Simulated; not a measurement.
# LuAs: vibrational heat capacity

LuAs in the cubic space group Fm3̄m, a = 5.677 Å. The phonons behind the curve were computed with r²SCAN by linear response on a 4 × 4 × 4 mesh of wavevectors (a plane-wave cutoff of 500 eV and 12 × 12 × 12 k-points), at the computed lattice constants.

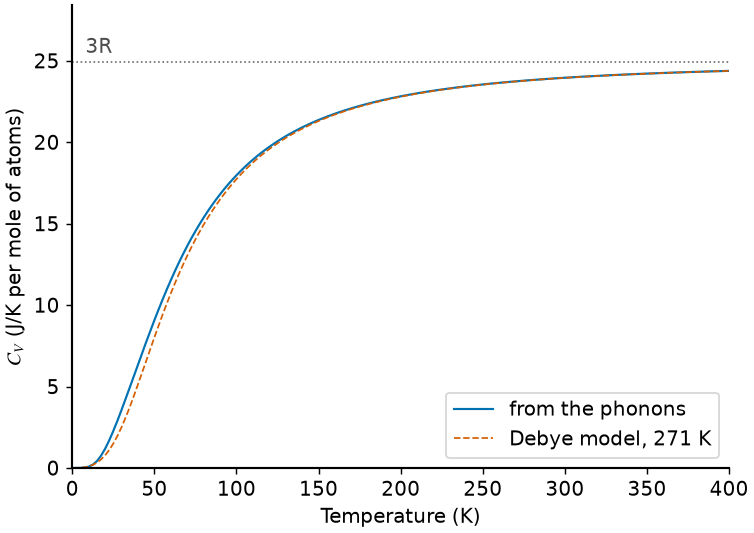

At 300 K the heat capacity is 24.0 J/K per mole of atoms, 96 % of the classical 3R = 24.9. Half of 3R is reached at 64 K and 90 % at 183 K. The highest phonon frequency is 217 cm⁻¹, which corresponds to 312 K: far below that temperature the stiffest modes are hardly excited. The dashed line is a Debye model with 271 K, taken from the second moment of the spectrum. It departs most near 38 K, where it is 1.2 J/K lower than the sum over the computed modes. The calculation is harmonic and at constant volume, so a measured heat capacity at constant pressure lies somewhat higher at high temperature.

Run time: 41 min on 4 threads of Arm Neoverse V2, shared host (DFPT phonons, r2SCAN, LuAs, 2 atoms, k-mesh 12×12×12, cutoff 500 eV, q-mesh 4×4×4).
